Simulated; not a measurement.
**Single-point calculation, with input and output: AlN**

The run: single-point calculation of AlN (16 atoms in the cell). Method and program: DFT, PBE, plane waves, PAW, no spin polarisation.

The structure derives from a Materials Project entry. Figures and captions count atoms from 1; the log counts them from 0 in places.

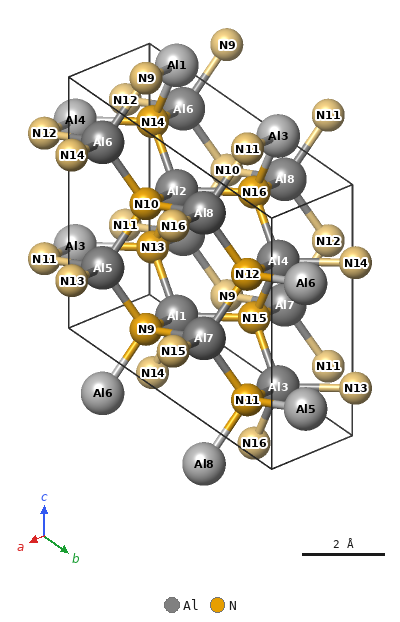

*The input geometry (ball-and-stick view of the cell of the calculation, seen slightly off an axis; neighbours outside the cell are drawn fainter; atoms are numbered from 1 in the order of the input).*

### Summary

```tsv
quantity	value
outcome	converged
space group (tolerance 0.01 Å)	P6₃mc (186)
electrons treated	64
free energy	−7393.9050 eV
Fermi energy	8.971 eV
gap on the k-point mesh	4.03 eV
pressure	−0.04 GPa
largest force (length of the vector)	0.017 eV/Å
hardware	4 threads of Intel Xeon @ 2.70GHz, 189 GiB of memory available, shared host
wall time	1.6 s (CPU time 4.5 s)
peak memory	0.54 GiB
```

### Remarks

Settings chosen away from the usual ones: crystal.symmetry set to {"detect": false}.

### The input
```yaml
crystal:
  lattice:
    - [0.0, 0.0, 5.0180433215]
    - [6.2604168406, 0.0, 0.0]
    - [-3.1302084203, 5.4216800223, 0.0]
  atoms:
    - { symbol: Al, position: [0.4992342258, 0.3333333333, 0.1666666667] }
    - { symbol: Al, position: [0.4992342258, 0.3333333333, 0.6666666667] }
    - { symbol: Al, position: [0.4992342258, 0.8333333333, 0.1666666667] }
    - { symbol: Al, position: [0.4992342258, 0.8333333333, 0.6666666667] }
    - { symbol: Al, position: [0.9992342258, 0.1666666667, 0.3333333333] }
    - { symbol: Al, position: [0.9992342258, 0.1666666667, 0.8333333333] }
    - { symbol: Al, position: [0.9992342258, 0.6666666667, 0.3333333333] }
    - { symbol: Al, position: [0.9992342258, 0.6666666667, 0.8333333333] }
    - { symbol: "N", position: [0.8807657742, 0.3333333333, 0.1666666667] }
    - { symbol: "N", position: [0.8807657742, 0.3333333333, 0.6666666667] }
    - { symbol: "N", position: [0.8807657742, 0.8333333333, 0.1666666667] }
    - { symbol: "N", position: [0.8807657742, 0.8333333333, 0.6666666667] }
    - { symbol: "N", position: [0.3807657742, 0.1666666667, 0.3333333333] }
    - { symbol: "N", position: [0.3807657742, 0.1666666667, 0.8333333333] }
    - { symbol: "N", position: [0.3807657742, 0.6666666667, 0.3333333333] }
    - { symbol: "N", position: [0.3807657742, 0.6666666667, 0.8333333333] }
  symmetry: { detect: false }
basis:
  ecutwfc: 420
  xc_grid: 2
kpoints:
  mp_grid: { grid: [2, 2, 2], shift: [0.0, 0.0, 0.0] }
hamiltonian:
  xc: pbe
scf:
  occupations: { method: gaussian, width: 0.01 }
output:
  forces: true
  eigenvalues: true
  stress: true
```

Command:
```bash
dft run input.yaml --threads 4 --pin off --max-ram 8192MiB --backend cpu --events-out ev --progress --plain --runs-dir out
```

### Log
```
Engine: dft, x86_64-unknown-linux-gnu
Pseudopotentials: kind: paw
Pseudopotential: Al, paw, valence charge 3, recommended cutoff 420 eV (normal), Al.paw
Pseudopotential: N, paw, valence charge 5, recommended cutoff 420 eV (normal), N.paw
Functional definition: PBE
  parameter kappa = 0.804
  parameter beta = 0.06672455060314922
  exchange = pbe_x(kappa = kappa, mu = beta*pi^2/3)
  correlation = pbe_c(beta = beta)
Crystal: 16 atoms, lattice volume = 170.322 Å³
Basis set: ecut = 420 eV, 3365 PW (Γ), exchange–correlation on 72×90×90 points (8 copies of the dense FFT grid, shifted against one another)
Bands: 48, of which v1, the nominal top of the filled ones, is band 32 counted from 1 (31 counted from 0)
Symmetry: 1 space group operations
k-points: 8
Non-local potential: Al, projectors of the file, l = 0: 2, l = 1: 2, l = 2: 1
Non-local potential: N, projectors of the file, l = 0: 2, l = 1: 2, l = 2: 1
PAW form: soft (Blöchl's): semilocal exchange-correlation on the pseudo side does not see the compensation charge
PAW one-centre angular grid: Al, 110 points (default); XC on 64 Gauss nodes
PAW one-centre angular grid: N, 110 points (default); XC on 64 Gauss nodes
Initial density: superposition of atomic densities (neutral atoms: chi_scale 0, normalization atom), corrected by the library's trained network
Initial wavefunctions: pseudopotential atomic-orbital guess
Functional: x = pbe(κ = 0.804, μ = 0.2195149727645171), c = pbe(β = 0.06672455060314922)
SCF iter   1: F=—  HF=-7393.905684 eV  |F-HF|=—  |Δ(HF+E_count)|=         —  Δρ=8.98e-4  dr2=6.15e-4  ethr=1.77e-3  ⟨swp⟩=6.6  Hψ=1711  notcnv=0  defer=16
preconditioner: auto → Resta (q_TF=auto, 2.318 Å⁻¹)  ε∞=4.1  [insulator: Δε(μ)=4.031 eV  Ē_g=12.976 eV  σ=0.010 eV  W_gap=1.00  n_scr=26 (ndim 8)  ℏωp=22.8 eV  f_vac=0.000  D(μ)=0.00/eV (n_scr^D=0)  ε∞_Penn≈4.1]
SCF iter   2: F=—  HF=-7393.905756 eV  |F-HF|=—  |Δ(HF+E_count)|=   7.14e-5  Δρ=4.53e-4  dr2=1.04e-4  ethr=9.60e-7  ⟨swp⟩=2.0  Hψ=734  notcnv=0  defer=76
SCF iter   3: F=—  HF=-7393.906075 eV  |F-HF|=—  |Δ(HF+E_count)|=   3.19e-4  Δρ=1.75e-4  dr2=1.92e-5  ethr=1.62e-7  ⟨swp⟩=2.9  Hψ=612  notcnv=0  defer=12
automatic band count: iteration 3 solves 40 bands in place of 48: the levels show a gap, and the empty bands left out lie too high to hold charge; the band table lists the bands solved (type scf.n_extra_bands for more)
SCF iter   4: F=—  HF=-7393.905016 eV  |F-HF|=—  |Δ(HF+E_count)|=   1.06e-3  Δρ=1.94e-5  dr2=4.12e-7  ethr=2.99e-8  ⟨swp⟩=2.0  Hψ=554  notcnv=0  defer=12
SCF iter   5: F=—  HF=-7393.905017 eV  |F-HF|=—  |Δ(HF+E_count)|=   6.76e-7  Δρ=9.68e-6  dr2=1.51e-7  ethr=6.44e-10  ⟨swp⟩=2.0  Hψ=564  notcnv=0  defer=12
SCF iter   6: F=-7393.905017 eV  HF=-7393.905017 eV  |F-HF|=4.47e-10  |Δ(HF+E_count)|=   8.38e-9  Δρ=2.35e-6  dr2=7.03e-9  ethr=1.56e-10  ⟨swp⟩=5.5  Hψ=1097  notcnv=0
SCF 1 converged in 6 iterations: F = -7393.905017 eV  dr2 = 7.03e-9
  greatest PAW one-centre occupation: 0.786 electrons in one spin orbital (limit 2), on the N atom at site 13 (counted from 0), in its partial waves of l = 0
```

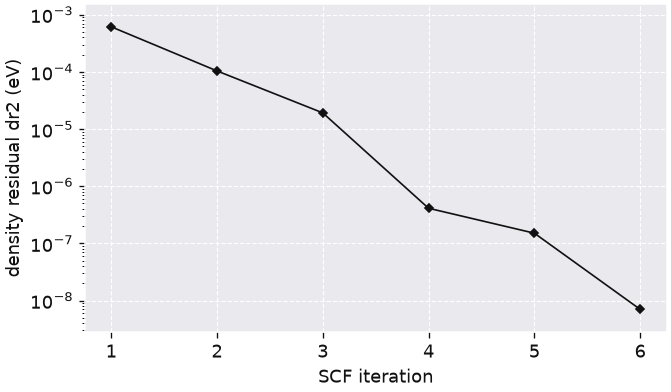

*Convergence of the self-consistent field: density residual dr2 against the SCF iteration.*

The residual falls at every step.

```
SCF converged after 6 iterations
Free energy (F): -7393.905017 eV
Harris-Foulkes:  -7393.905017 eV  (|F-HF|=4.47e-10)
Internal energy: -7393.905017 eV  (E = F + TS)
E sigma→0 (E₀):  -7393.905017 eV
Fermi energy:    8.970630 eV
--- Per-component energies (eV) ---
  E_band       = 112.217001
  E_kinetic    = 1269.990931
  E_local      = -1807.332291  (includes V_loc(G=0)·N_el)
  E_nonlocal   = 441.740138
  E_hartree    = 627.257315
  E_xc         = -813.026531
  E_vxc        = -861.560196  (∫ρ·V_xc dr)
  E_paw        = -4760.331060  (= ΣΔE_a)
  E_vpaw       = -185.137439  (= ΣTr[D̂ρ^β])
  E_aug_tail   = 0.000783  (compensation charges beyond the density's cutoff)
  E_ewald      = -2352.204301
  E_smearing   = -0.000000  (= −TS)
  E_closure    = 0.000000  (closes the sum)
  Σ components = -7393.905017   (vs F -7393.905017, Δ=0.00e0)
--- Forces (eV/Å), atoms counted from 1 ---
  atom   1  Al    -0.00000938     0.00000273    -0.01689470
  atom   2  Al    -0.00000818     0.00000854    -0.01691839
  atom   3  Al     0.00000730     0.00000809    -0.01691027
  atom   4  Al     0.00000637     0.00001832    -0.01689888
  atom   5  Al     0.00001122    -0.00002389    -0.01688749
  atom   6  Al    -0.00001335     0.00000497    -0.01688948
  atom   7  Al    -0.00001006    -0.00000876    -0.01689942
  atom   8  Al     0.00001387    -0.00000859    -0.01689050
  atom   9  N     -0.00001011    -0.00000387     0.01688206
  atom  10  N     -0.00000559     0.00000638     0.01688384
  atom  11  N      0.00000730     0.00000419     0.01688134
  atom  12  N      0.00000397     0.00001684     0.01687775
  atom  13  N      0.00000548    -0.00001402     0.01687637
  atom  14  N     -0.00000260    -0.00000343     0.01688022
  atom  15  N     -0.00000021    -0.00000915     0.01688041
  atom  16  N      0.00000663    -0.00000028     0.01687424
  max |Σ_I F_I| component: 1.53e-4 eV/Å
--- Stress (GPa, compression-positive) ---
        0.073950       0.000005      -0.000002
        0.000005       0.073974       0.000002
       -0.000002       0.000002      -0.275497
  P = ⅓ Tr σ = -0.0425 GPa (-0.425 kbar)
--- Band table (eV; the first three rows and the last of 8) ---
  k-point 0: bands = ["-8.1019", "-6.1904", "-6.1903", "-6.1903", "-6.0216", "-5.5160", "-5.5160", "-5.5160", "1.0533", "1.5843", "1.5843", "1.5843", "2.8373", "2.8373", "2.8373", "3.6644", "3.6644", "3.6644", "4.9058", "4.9058", "4.9058", "5.2147", "5.2147", "5.2147", "6.1137", "6.1137", "6.2768", "6.2768", "6.2768", "6.7540", "6.7540", "6.9556", "10.9857", "12.7096", "12.7096", "12.7096", "12.7149", "12.7149", "12.7149", "13.4618"]
  k-point 1: bands = ["-7.3710", "-7.3710", "-6.2810", "-6.2810", "-5.6614", "-5.6614", "-5.4401", "-5.4401", "1.9531", "1.9531", "2.4227", "2.4227", "2.9195", "2.9195", "3.4846", "3.4846", "3.5524", "3.5524", "4.1317", "4.1317", "4.5140", "4.5140", "5.1868", "5.1868", "5.4184", "5.4184", "5.5450", "5.5450", "6.5253", "6.5253", "6.5504", "6.5504", "12.6588", "12.6588", "13.0083", "13.0083", "14.4489", "14.4489", "14.7092", "14.7092"]
  k-point 2: bands = ["-7.3710", "-7.3710", "-6.2810", "-6.2810", "-5.6614", "-5.6614", "-5.4401", "-5.4401", "1.9531", "1.9531", "2.4227", "2.4227", "2.9195", "2.9195", "3.4846", "3.4846", "3.5524", "3.5524", "4.1317", "4.1317", "4.5140", "4.5140", "5.1868", "5.1868", "5.4184", "5.4184", "5.5450", "5.5450", "6.5253", "6.5253", "6.5504", "6.5504", "12.6588", "12.6588", "13.0083", "13.0083", "14.4489", "14.4489", "14.7092", "14.7092"]
  k-point 7: bands = ["-6.6245", "-6.6245", "-6.6245", "-6.6245", "-5.8542", "-5.8542", "-5.8542", "-5.8541", "2.0780", "2.0780", "2.0781", "2.0781", "2.9790", "2.9790", "2.9790", "2.9790", "4.0441", "4.0441", "4.0441", "4.0442", "5.3801", "5.3801", "5.3801", "5.3801", "5.9368", "5.9368", "5.9368", "5.9368", "5.9980", "5.9980", "5.9980", "5.9980", "13.3922", "13.3922", "13.3922", "13.3922", "13.5206", "13.5206", "13.5206", "13.5206"]
```

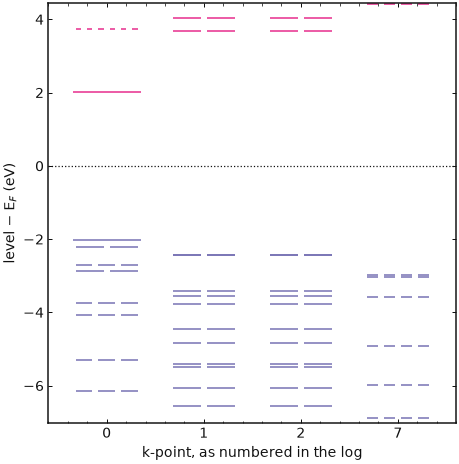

*Kohn–Sham levels near the Fermi level (dotted) at the few k-points that the log prints; levels within 0.02 eV of each other stand side by side.*

Among these points the highest filled and lowest empty levels are 4.03 eV apart, which is the gap on the mesh.
